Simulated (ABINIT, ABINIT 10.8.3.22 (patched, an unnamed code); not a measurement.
**TaAgO3 (Pm-3m): G0W0 with ABINIT, start to end**

Aim: the G0W0 gap of TaAgO3 (Pm-3m) on PBEsol, step by step.

Method: PBEsol and many-body steps on it, plane waves, in ABINIT 10.8.3.22 (patched build).

### 1. Set-up

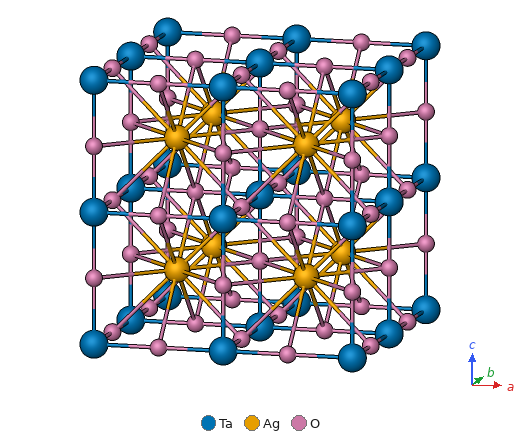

The cell as given, slightly off an axis (tantalum blue, silver orange, oxygen pink). 2×2×2 cells are drawn. Some periodic images of atoms are drawn too.

The cell and positions are those that the Materials Project relaxed with its own functionals (PBE, PBE+U or r2SCAN), kept fixed. Spin-orbit coupling is left out unless a step names it.

### 2. Ground state

This step: ABINIT 10.8.3.22 (patched build); DFT, PBEsol, plane waves, norm-conserving pseudopotentials.

The ground-state density comes first.

File run.abi:

```
acell 3*1.0 Angstrom
rprim 
  3.999370000000 0.000000000000 0.000000000000
  0.000000000000 3.999370000000 0.000000000000
  0.000000000000 0.000000000000 3.999370000000
ntypat 3
znucl 73 47 8
natom 5
typat 1 2 3 3 3
xred 
  0.000000000000 0.000000000000 0.000000000000
  0.500000000000 0.500000000000 0.500000000000
  0.000000000000 0.000000000000 0.500000000000
  0.000000000000 0.500000000000 0.000000000000
  0.500000000000 0.000000000000 0.000000000000
pp_dirpath "pseudos"
pseudos "Ta.upf, Ag.upf, O.upf"
ecut 37
ngkpt 6 6 6
nshiftk 1
shiftk 0 0 0
kptopt 1
chksymbreak 0
nband 31
occopt 1
tolvrs 1e-10
nstep 60
prtwf 0
optforces 0
optstress 0
indata_prefix "in"
outdata_prefix "out"
tmpdata_prefix "tmp"
```

On the command line:

```
$ abinit run.abi > log
```

Numbers of over 12 decimals in the logs are rounded to 6 here.

What it wrote:

```text
.Version 10.8.3.22 of ABINIT. v10.8.2 released Aug 2026.

 Symmetries : space group Pm -3 m (#221); Bravais cP (primitive cubic)
================================================================================
 Values of the parameters that define the memory need of the present run
     intxc =       0    ionmov =       0      iscf =       7    lmnmax =       8
     lnmax =       8     mgfft =      45  mpssoang =       4    mqgrid =    3001
     natom =       5  nloc_mem =       1    nspden =       1   nspinor =       1
    nsppol =       1      nsym =      48    n1xccc =    2501    ntypat =       3
    occopt =       1   xclevel =       2
-    mband =          31        mffmem =           1         mkmem =          20
       mpw =        4661          nfft =       91125          nkpt =          20
================================================================================
  Rough estimation (10% accuracy) of disk space for files :
================================================================================

--------------------------------------------------------------------------------
------------- Echo of variables that govern the present computation ------------
--------------------------------------------------------------------------------
 -outvars: echo values of preprocessed input variables --------
            acell      1.8897261259E+00  1.8897261259E+00  1.8897261259E+00 Bohr

      chksymbreak           0
             ecut      3.70000000E+01 Hartree
-          fftalg         112

              ixc     -116133
              kpt      0.00000000E+00  0.00000000E+00  0.00000000E+00
                       1.66666667E-01  0.00000000E+00  0.00000000E+00
                       3.33333333E-01  0.00000000E+00  0.00000000E+00
                       5.00000000E-01  0.00000000E+00  0.00000000E+00
                       1.66666667E-01  1.66666667E-01  0.00000000E+00
                       3.33333333E-01  1.66666667E-01  0.00000000E+00
                       5.00000000E-01  1.66666667E-01  0.00000000E+00
                       3.33333333E-01  3.33333333E-01  0.00000000E+00
                       5.00000000E-01  3.33333333E-01  0.00000000E+00
   [... 9 further rows ...]
                       5.00000000E-01  5.00000000E-01  3.33333333E-01
                       5.00000000E-01  5.00000000E-01  5.00000000E-01
         kptrlatt        6    0    0      0    6    0      0    0    6
          kptrlen      4.53462839E+01
P           mkmem          20
            natom           5
            nband          31
            ngfft          45      45      45
             nkpt          20
            nstep          60
             nsym          48
           ntypat           3
              occ      2.000000  2.000000  2.000000  2.000000  2.000000  2.000000
                       2.000000  2.000000  2.000000  2.000000  2.000000  2.000000
                       2.000000  2.000000  2.000000  2.000000  2.000000  2.000000
                       2.000000  2.000000  2.000000  2.000000  2.000000  2.000000
                       2.000000  0.000000  0.000000  0.000000  0.000000  0.000000
                       0.000000
        optforces           0
        optstress           0
            prtwf           0
            rprim      3.9993700000E+00  0.0000000000E+00  0.0000000000E+00
[...]
spgroup         221

           tolvrs      1.00000000E-10

             xred      0.0000000000E+00  0.0000000000E+00  0.0000000000E+00
[...]
znucl       73.00000   47.00000    8.00000

================================================================================

 chkinp: Checking input parameters for consistency.

================================================================================
== DATASET  1 ==================================================================
-   mpi_nproc: 1, omp_nthreads: -1 (-1 if OMP is not activated)

--- !DatasetInfo
iteration_state: {dtset: 1, }
dimensions: {natom: 5, nkpt: 20, mband: 31, nsppol: 1, nspinor: 1, nspden: 1, mpw: 4661, }
cutoff_energies: {ecut:  37.0, pawecutdg:  -1.0, }
electrons: {nelect:   5.00000000E+01, charge:   0.00000000E+00, occopt:   1.00000000E+00, tsmear:   1.00000000E-02, }

 Real(R)+Recip(G) space primitive vectors, cartesian coordinates (Bohr,Bohr^-1):
 R(1)=  7.5577140  0.0000000  0.0000000  G(1)=  0.1323151  0.0000000  0.0000000
 R(2)=  0.0000000  7.5577140  0.0000000  G(2)=  0.0000000  0.1323151  0.0000000
 R(3)=  0.0000000  0.0000000  7.5577140  G(3)=  0.0000000  0.0000000  0.1323151
 Unit cell volume ucvol=  4.3168937E+02 bohr^3
 Angles (23,13,12)=  9.00000000E+01  9.00000000E+01  9.00000000E+01 degrees

 getcut: wavevector=  0.0000  0.0000  0.0000  ngfft=  45  45  45
         ecut(hartree)=     37.000   => boxcut(ratio)=   2.12616

--- Pseudopotential description ------------------------------------------------
- Ta Generated using ONCVPSP code by D. R. Hamann
- 73.00000  13.00000  180301                  znucl, zion, pspdat
12 -116133 3 -1 1432                          pspcod,pspxc,lmax,lloc,mmax
     nproj     2     2     2     2
  pspatm : epsatm=   21.70780620
         --- l  ekb(1:nproj) -->
[...]
pspatm: atomic psp has been read  and splines computed

- Ag Generated using ONCVPSP code by D. R. Hamann
- 47.00000  19.00000  180301                  znucl, zion, pspdat
12 -116133 2 -1 1538                          pspcod,pspxc,lmax,lloc,mmax
     nproj     2     2     2     0
  pspatm : epsatm=   27.64581140
         --- l  ekb(1:nproj) -->
[...]
pspatm: atomic psp has been read  and splines computed

- O Generated using ONCVPSP code by D. R. Hamann
-  8.00000   6.00000  180301                  znucl, zion, pspdat
12 -116133 2 -1 936                           pspcod,pspxc,lmax,lloc,mmax
     nproj     2     2     1     0
  pspatm : epsatm=    6.22910120
         --- l  ekb(1:nproj) -->
[...]
2   -1.335834
 pspatm: atomic psp has been read  and splines computed

   3.40204606E+03                                ecore*ucvol(ha*bohr**3)
--------------------------------------------------------------------------------

_setup2: Arith. and geom. avg. npw (full set) are    4641.079    4641.064

================================================================================

--- !BeginCycle
iteration_state: {dtset: 1, }
solver: {iscf: 7, nstep: 60, nline: 4, wfoptalg: 0, }
tolerances: {tolvrs: 1.00E-10, }

     iter   Etot(hartree)      deltaE(h)  residm     vres2
 ETOT  1  -268.61905740041    -2.686E+02 2.208E-01 2.588E+03
 ETOT  2  -267.85341323073     7.656E-01 3.287E-02 5.525E+03
 ETOT  3  -269.49959120441    -1.646E+00 5.707E-02 2.772E+02
 ETOT  4  -269.54545780236    -4.587E-02 2.595E-02 7.358E+01
 ETOT  5  -269.54838207119    -2.924E-03 8.603E-04 3.926E+01
 ETOT  6  -269.55510573526    -6.724E-03 2.737E-02 9.143E-01
 ETOT  7  -269.55532965111    -2.239E-04 5.831E-03 1.847E-01
 ETOT  8  -269.55536541630    -3.577E-05 6.861E-04 7.071E-03
 ETOT  9  -269.55536677969    -1.363E-06 1.454E-04 1.465E-04
 ETOT 10  -269.55536679470    -1.501E-08 3.785E-05 1.693E-07
 ETOT 11  -269.55536679477    -6.810E-11 3.522E-05 2.294E-09
 ETOT 12  -269.55536679476     1.819E-12 3.696E-05 2.756E-10
 ETOT 13  -269.55536679475     1.035E-11 3.340E-05 9.690E-12

 At SCF step   13       vres2   =  9.69E-12 < tolvrs=  1.00E-10 =>converged.

--- !ResultsGS
iteration_state: {dtset: 1, }
comment   : Summary of ground state results
lattice_vectors:
- [  7.5577140,   0.0000000,   0.0000000, ]
- [  0.0000000,   7.5577140,   0.0000000, ]
- [  0.0000000,   0.0000000,   7.5577140, ]
lattice_lengths: [   7.55771,    7.55771,    7.55771, ]
lattice_angles: [ 90.000,  90.000,  90.000, ] # degrees, (23, 13, 12)
lattice_volume:   4.3168937E+02
convergence: {deltae:  1.035E-11, res2:  9.690E-12, residm:  3.340E-05, diffor:  0.000E+00, }
etotal    :  -2.69555367E+02
entropy   :   0.00000000E+00
fermie    :   2.22611329E-01
cartesian_stress_tensor: null
pressure_GPa: null
xred      :
- [  0.0000E+00,   0.0000E+00,   0.0000E+00, Ta]
- [  5.0000E-01,   5.0000E-01,   5.0000E-01, Ag]
- [  0.0000E+00,   0.0000E+00,   5.0000E-01,  O]
- [  0.0000E+00,   5.0000E-01,   0.0000E+00,  O]
- [  5.0000E-01,   0.0000E+00,   0.0000E+00,  O]
cartesian_forces: null
force_length_stats: {min: null, max: null, mean: null, }

 Integrated electronic density in atomic spheres:
 ------------------------------------------------
 Atom  Sphere_radius  Integrated_density
[...]
================================================================================

 ----iterations are completed or convergence reached----

 Mean square residual over all n,k,spin=   84.190E-09; max=  33.401E-06
 reduced coordinates (array xred) for    5 atoms
       0.000000000000      0.000000000000      0.000000000000
       0.500000000000      0.500000000000      0.500000000000
       0.000000000000      0.000000000000      0.500000000000
       0.000000000000      0.500000000000      0.000000000000
       0.500000000000      0.000000000000      0.000000000000
 rms dE/dt=  0.0000E+00; max dE/dt=  0.0000E+00; dE/dt below (all hartree)
    1       0.000000000000      0.000000000000      0.000000000000
    2       0.000000000000      0.000000000000      0.000000000000
    3       0.000000000000      0.000000000000      0.000000000000
    4       0.000000000000      0.000000000000      0.000000000000
    5       0.000000000000      0.000000000000      0.000000000000

 cartesian coordinates (angstrom) at end:
    1      0.000000     0.000000     0.000000
    2      1.999685     1.999685     1.999685
    3      0.000000     0.000000     1.999685
    4      0.000000     1.999685     0.000000
    5      1.999685     0.000000     0.000000
 length scales=  1.889726125908  1.889726125908  1.889726125908 bohr
              =  1.000000000000  1.000000000000  1.000000000000 angstroms
 prteigrs : about to open file out_EIG
 Fermi (or HOMO) energy (hartree) =   0.22261   Average Vxc (hartree)=  -0.43593
 Eigenvalues (hartree) for nkpt=  20  k points:
 kpt#   1, nband= 31, wtk=  0.00463, kpt=  0.0000  0.0000  0.0000 (reduced coord)
  -3.04547   -2.27319   -1.70627   -1.70627   -1.70627   -1.04132   -1.04132   -1.04132
  -0.43258   -0.40214   -0.40214    0.10850    0.10850    0.10850    0.16158    0.16158
   0.16477    0.16477    0.16477    0.17232    0.17232    0.17232    0.18141    0.18141
   0.18141    0.28096    0.30187    0.30187    0.30187    0.45683    0.45683
 prteigrs : prtvol=0 or 1, do not print more k-points.

--- !EnergyTerms
iteration_state     : {dtset: 1, }
comment             : Components of total free energy in Hartree
kinetic             :  1.03149105955940E+02
hartree             :  6.14443733492556E+01
xc                  : -4.99903136013554E+01
Ewald energy        : -1.83621520141871E+02
psp_core            :  7.88077327802366E+00
local_psp           : -2.03059143324089E+02
non_local_psp       : -5.35864231065620E+00
total_energy        : -2.69555366794753E+02
total_energy_eV     : -7.33497520052911E+03
band_energy         : -2.57306012290777E+01

== END DATASET(S) ==============================================================
================================================================================

 -outvars: echo values of variables after computation  --------
           etotal     -2.6955536679E+02
            nband          31
             nkpt          20
          spgroup         221
 [... the other variables as echoed above ...]

 Calculation completed.
```

Run time: 2.4 min. Hardware: 1 MPI rank of Arm Neoverse V1, shared host; peak memory 0.12 GiB.

Numbers from this step:

```
total energy               : -7334.9752 eV
gap                        : 1.588 eV
k of the valence top       : 0.5, 0.5, 0
k of the conduction bottom : 0, 0, 0
least direct gap           : 2.171 eV
```

The gap is indirect, with the least direct gap 0.58 eV higher.

(Continued in part 2 of 3.)

[Paths, hosts, dates, memory and timing lines, banners, echoed tables and standing remarks are left out of the program output.]

[Logs are printed without paths, hosts, clocks, repeated set-up lines and the standing remarks that a program may print on its own settings, such as how far it seeks lower states.]

[Runs of the session that timed out or met a known fault of the program may be left out.]

[Hosts, paths, dates, database ids (printed as entryN), source tags and the programs' standing remarks are cut or masked in the printed files.]

[G0W0 gaps are taken among the corrected bands and points alone; a level outside them can change the order at an edge.]

[Where the unnamed code stands beside ABINIT at settings called matched, ABINIT's density can come from a denser mesh and the files from another edition; pairs whose starting gaps differed by over 0.03 eV were left out, so agreement reads better than it is.]
